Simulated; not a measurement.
**ZrB2: response to strain**

ZrB2 is deformed so: equal xy, yz and zx engineering shear strains of -2 %. What stress and forces result, by LAPW, PAW and all-electron datasets made for the crystal?

Method: DFT PBE, scalar-relativistic.

**1. The structure to begin with**

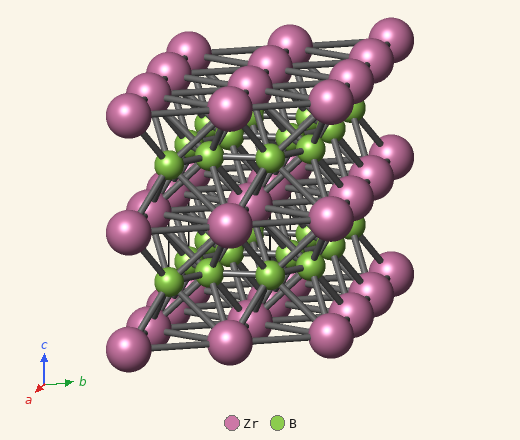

Start, viewed slightly off an axis; zirconium pink, boron green. 3×2×2 cells are drawn. Atoms on the faces are drawn again on the opposite ones.

Coordinates:

```cif
data_structure
_symmetry_space_group_name_H-M 'P6/mmm'
_symmetry_Int_Tables_number 191
_cell_length_a 3.1650
_cell_length_b 3.1650
_cell_length_c 3.5200
_cell_angle_alpha 90.000
_cell_angle_beta 90.000
_cell_angle_gamma 120.000
_cell_volume 30.54
loop_
_atom_site_label
_atom_site_type_symbol
_atom_site_symmetry_multiplicity
_atom_site_Wyckoff_symbol
_atom_site_fract_x
_atom_site_fract_y
_atom_site_fract_z
_atom_site_occupancy
Zr1 Zr 1 a 0.00000 0.00000 0.00000 1
B1 B 2 d 0.33333 0.66667 0.50000 1
```

The file gives the conventional cell by its symmetry; the runs use the cell typed in the input.

Atoms are numbered in the order of the input: Zr1, B2, B3.

**2. After the deformation**

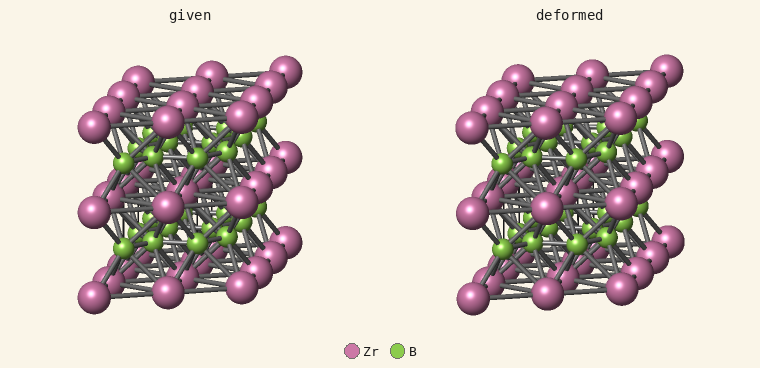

Given and deformed, at one scale.

Space group P6/mmm before, P-1 after.

**3. LAPW, all electrons**

Input file input.yaml:

```yaml
crystal:
  lattice:
    - [3.1649998255, -0.0316499983, -0.0316499983]
    - [-1.6099096153, 2.756795251, -0.0115847034]
    - [-0.0352, -0.0352, 3.52]
  atoms:
    - { symbol: Zr, position: [0.0, 0.0, 0.0] }
    - { symbol: B, position: [0.3333333333, 0.6666666667, 0.5] }
    - { symbol: B, position: [0.6666666667, 0.3333333333, 0.5] }
kpoints:
  mp_grid: { grid: [12, 12, 9] }
  band_path:
    path:
      - [0.0, 0.0, 0.0]
      - [0.0, 0.0, 0.5]
      - [-0.5, 0.5, 0.0]
      - [0.0, 0.0, 0.0]
      - [0.0, -0.5, 0.0]
      - [-0.5, 0.0, 0.5]
      - [0.0, 0.0, 0.0]
      - [-0.5, 0.0, 0.0]
      - [0.0, -0.5, 0.5]
    npoints: 5
scf:
  occupations: { method: fermi_dirac, width: 0.05 }
hamiltonian:
  xc: pbe
  pseudopotentials: { kind: all_electron, lapw: { basis_error: 0.001 } }
output:
  forces: true
  stress: true
  eigenvalues: true
```

Started as:

```console
$ dft run input.yaml --threads 1 --pin off --max-ram 6144MiB --backend cpu --events-out ev --progress --plain --runs-dir out
```

Log, cut to the lines that bear on the results:

```text
LAPW: plane waves up to 8.670 Å⁻¹, error target 1.0e-3 eV per atom; small_component_spin mean_spin; B in spheres of 0.906 Å, 5 of its electrons in bands, Dirac shells []; Zr in spheres of 1.237 Å, 30 of its electrons in bands, Dirac shells []
[...]
Pseudopotentials: kind: all_electron
Pseudopotential: Zr, LAPW, valence charge 30, Koelling and Harmon's equation, gaussian nucleus
Pseudopotential: B, LAPW, valence charge 5, Koelling and Harmon's equation, gaussian nucleus
Functional definition: PBE
[...]
Crystal: 3 atoms, lattice volume = 30.527 Å³
Basis set: ecut = 286.3958280181687 eV, 351 PW (Γ), exchange–correlation at level 2
Bands: 24, of which v1, the nominal top of the filled ones, is band 20 counted from 1 (19 counted from 0)
Symmetry: 2 space group operations
Space group: P-1 (ITA 2), of the structure as read, at distance tolerance 3.1e-5 Å
k-points: 650 of 1296
[...]
SCF iter   1: F=—  HF=-99283.637237 eV  |F-HF|=—  |Δ(HF+E_count)|=         —  Δρ=7.21e-2  dr2=3.14e0  ethr=7.83e-3  ⟨swp⟩=2.0  Hψ=102076  notcnv=0
[...]
the basis was enlarged: its passes take 60.2 KiB over the memory plan, 1 of 1 planned eigensolver slots
[...]
SCF iter   7: F=-99282.518754 eV  HF=-99282.518754 eV  |F-HF|=3.02e-8  |Δ(HF+E_count)|=   2.65e-6  Δρ=9.36e-6  dr2=2.49e-8  ethr=9.69e-9  ⟨swp⟩=3.0  Hψ=46749  notcnv=0
[...]
NSCF: frozen V_eff on 41 k-points
SCF converged after 7 iterations
Free energy (F): -99282.518754 eV
[...]
E sigma→0 (E₀):  -99282.517859 eV
Entropy (-TS):   -0.001791 eV (-0.597 meV/atom)
Fermi energy:    17.474416 eV
[...]
--- Forces (eV/Å), atoms counted from 1 ---
  atom   1  Zr     0.00000000     0.00000000     0.00000000
  atom   2  B     -0.04820478     0.00421504    -0.00842397
  atom   3  B      0.04820478    -0.00421504     0.00842397
[...]
--- Stress (GPa, compression-positive) ---
        2.247248       5.395849       5.273526
        5.395849       2.211334       5.265927
        5.273526       5.265927       3.885365
  P = ⅓ Tr σ = 2.7813 GPa (27.813 kbar)
--- Band table (eV; the first three rows and the last of 650) ---
  k-point 0: bands = ["-380.9410", "-293.8353", "-293.8179", "-293.8136", "-155.9449", "-155.9352", "-150.9892", "-150.9866", "-150.9829", "-150.9698", "-150.9695", "-31.1932", "-9.3869", "-8.8459", "-8.8078", "4.6470", "14.6271", "14.7903", "14.8898", "15.0846", "20.7410", "20.8096", [...]
[...]
```

It took 76 s on 1 thread of Intel Xeon Platinum 8488C (Sapphire Rapids), shared host; peak memory 1.3 GiB.

This run gives: pressure 2.78 GPa; no gap; largest force 0.049 eV/Å.

**4. PAW with frozen cores**

Input file input.yaml:

```yaml
crystal:
  lattice:
    - [3.1649998255, -0.0316499983, -0.0316499983]
    - [-1.6099096153, 2.756795251, -0.0115847034]
    - [-0.0352, -0.0352, 3.52]
  atoms:
    - { symbol: Zr, position: [0.0, 0.0, 0.0] }
    - { symbol: B, position: [0.3333333333, 0.6666666667, 0.5] }
    - { symbol: B, position: [0.6666666667, 0.3333333333, 0.5] }
kpoints:
  mp_grid: { grid: [12, 12, 9] }
scf:
  occupations: { method: fermi_dirac, width: 0.05 }
hamiltonian:
  xc: pbe
  pseudopotentials: { kind: paw }
output:
  forces: true
  stress: true
  eigenvalues: true
  efg: { contact_densities: true }
```

Started as:

```console
$ dft run input.yaml --threads 1 --pin off --max-ram 6144MiB --backend cpu --events-out ev --progress --plain --runs-dir out
```

Log, cut to the lines that bear on the results:

```text
Zr: output.efg is read without spin–orbit coupling, which moves field gradients at and beside such atoms by some per cent and up to a factor of two; PAW files take it under magnetization.noncollinear and magnetization.spin_orbit
[...]
Pseudopotentials: kind: paw
Pseudopotential: Zr, paw, valence charge 12, recommended cutoff 420 eV (normal)
Pseudopotential: B, paw, valence charge 3, recommended cutoff 420 eV (normal)
[... 1 set-up line as earlier in the session ...]
[...]
Crystal: 3 atoms, lattice volume = 30.527 Å³
Basis set: ecut = 420 eV, 569 PW (Γ), exchange–correlation on 48×48×48 points (8 copies of the dense FFT grid, shifted against one another)
Bands: 13, of which v1, the nominal top of the filled ones, is band 9 counted from 1 (8 counted from 0)
[... 2 set-up lines as earlier in the session ...]
k-points: 650 of 1296
[...]
--- Stress (GPa, compression-positive) ---
        2.234009       5.394526       5.268539
        5.394526       2.197028       5.260839
        5.268539       5.260839       3.808581
  P = ⅓ Tr σ = 2.7465 GPa (27.465 kbar)
--- PAW observables at the nuclei: V_zz in 10²¹ V/m², potentials from the cell's mean, atoms counted from 1 ---
  atom   1  Zr V_zz =    +5.407746   η = 0.5596   by run symmetry: allowed
            electrostatic potential = -5930.369894 V   contact ρ = 490515.512053 e/Å³
  atom   2  B  V_zz =    -0.159182   η = 0.0558   by run symmetry: allowed
            electrostatic potential = -332.896214 V   contact ρ = 486.120874 e/Å³
  atom   3  B  V_zz =    -0.159182   η = 0.0558   by run symmetry: allowed
            electrostatic potential = -332.896214 V   contact ρ = 486.120874 e/Å³
--- Band table (eV; the first three rows and the last of 650) ---
  k-point 0: bands = ["-32.6873", "-10.8809", "-10.3389", "-10.3007", "3.1514", "13.1337", "13.2958", "13.3958", "13.5915", "19.2441", "19.3128", "20.1222", "20.2216"]
[...]
```

It took 10 s on 1 thread of Intel Xeon Platinum 8488C (Sapphire Rapids), shared host; peak memory 0.6 GiB.

In short: pressure 2.75 GPa; no gap; largest force 0.049 eV/Å; Vzz Zr1 5.41 (η = 0.56), B2 -0.16 (η = 0.06) (10²¹ V/m²).

**5. All-electron PAW on datasets made for the crystal**

input.yaml, as its differences from that of step 4:

```diff
@@ -15,3 +15,3 @@
   xc: pbe
-  pseudopotentials: { kind: paw }
+  pseudopotentials: { kind: all_electron, datasets: crystal }
 output:
```

Started as:

```console
$ dft run input.yaml --threads 1 --pin off --max-ram 6144MiB --backend cpu --events-out ev --progress --plain --runs-dir out
```

Log, cut to the lines that bear on the results:

```text
[...]
Zr: output.efg is read without spin–orbit coupling, which moves field gradients at and beside such atoms by some per cent and up to a factor of two; PAW files take it under magnetization.noncollinear and magnetization.spin_orbit
[...]
[... 1 set-up line as earlier in the session ...]
Pseudopotential: Zr, paw, valence charge 12, recommended cutoff 320 eV (normal), Koelling and Harmon's equation, gaussian nucleus
Pseudopotential: B, paw, valence charge 3, recommended cutoff 320 eV (normal), Koelling and Harmon's equation, gaussian nucleus
[... 1 set-up line as earlier in the session ...]
[...]
Crystal: 3 atoms, lattice volume = 30.527 Å³
Basis set: ecut = 320 eV, 391 PW (Γ), exchange–correlation on 40×40×48 points (8 copies of the dense FFT grid, shifted against one another)
Bands: 13, of which v1, the nominal top of the filled ones, is band 9 counted from 1 (8 counted from 0)
[... 1 set-up line as earlier in the session ...]
[...]
  atom   3  B      0.04824278    -0.00421501     0.00842102
[...]
--- Stress (GPa, compression-positive) ---
        2.245083       5.396128       5.273886
        5.396128       2.209341       5.266359
        5.273886       5.266359       3.888246
  P = ⅓ Tr σ = 2.7809 GPa (27.809 kbar)
--- PAW observables at the nuclei: V_zz in 10²¹ V/m², potentials from the cell's mean, atoms counted from 1 ---
  atom   1  Zr V_zz =    +5.392387   η = 0.5611   by run symmetry: allowed
            electrostatic potential = -5930.296378 V   contact ρ = 490582.311501 e/Å³
  atom   2  B  V_zz =    -0.165778   η = 0.2413   by run symmetry: allowed
            electrostatic potential = -332.950024 V   contact ρ = 486.143078 e/Å³
  atom   3  B  V_zz =    -0.165778   η = 0.2413   by run symmetry: allowed
            electrostatic potential = -332.950024 V   contact ρ = 486.143078 e/Å³
--- Band table (eV; the first three rows and the last of 650) ---
  k-point 0: bands = ["-31.1928", "-9.3864", "-8.8457", "-8.8076", "4.6470", "14.6270", "14.7903", "14.8897", "15.0846", "20.7411", "20.8097"]
[...]
```

Wall time 47 s (1 thread of Intel Xeon Platinum 8488C (Sapphire Rapids), shared host); peak memory 1.2 GiB.

Result: pressure 2.78 GPa; no gap; largest force 0.049 eV/Å; Vzz Zr1 5.39 (η = 0.56), B2 -0.17 (η = 0.24) (10²¹ V/m²).

**6. Side by side**

Stress (GPa, compression positive):

```
          method    xx    yy    zz    yz    xz    xy
            LAPW  2.25  2.21  3.89  5.27  5.27  5.40
             PAW  2.23  2.20  3.81  5.26  5.27  5.39
crystal datasets  2.25  2.21  3.89  5.27  5.27  5.40
```

Forces (eV/Å):

```
atom  LAPW x  LAPW y  LAPW z   PAW x   PAW y   PAW z  crystal datasets x  crystal datasets y  crystal datasets z
 Zr1   0.000   0.000   0.000   0.000   0.000   0.000               0.000               0.000               0.000
  B2  -0.048   0.004  -0.008  -0.048   0.004  -0.008              -0.048               0.004              -0.008
  B3   0.048  -0.004   0.008   0.048  -0.004   0.008               0.048              -0.004               0.008
```

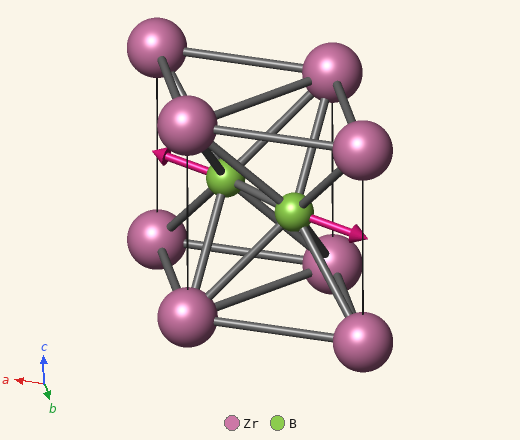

Forces of the LAPW run as arrows; the longest is 0.049 eV/Å.

| method | pressure (GPa) | largest force (eV/Å) | Vzz Zr1 (10²¹ V/m²) | Vzz B2 (10²¹ V/m²) | SCF cycles, all passes |
| --- | --- | --- | --- | --- | --- |
| LAPW | 2.78 | 0.049 | – | – | 7 |
| PAW | 2.75 | 0.049 | 5.41 | -0.16 | 6 |
| crystal datasets | 2.78 | 0.049 | 5.39 | -0.17 | 9 |

**7. What came out**

| quantity | value |
| --- | --- |
| pressure | LAPW 2.78, PAW 2.75, crystal datasets 2.78 GPa |
| largest shear or deviatoric stress (LAPW) | 5.40 GPa |

The largest part of the stress beyond the pressure is 5.40 GPa in size, in the xy component; the atoms are carried along and not relaxed. No run of the undeformed cell stands beside it, so the pressure holds what the given cell had before the change. PAW: stress within 0.08 GPa of LAPW, forces within 1 meV/Å. Crystal datasets: stress within 0.01 GPa of LAPW, forces within 1 meV/Å.
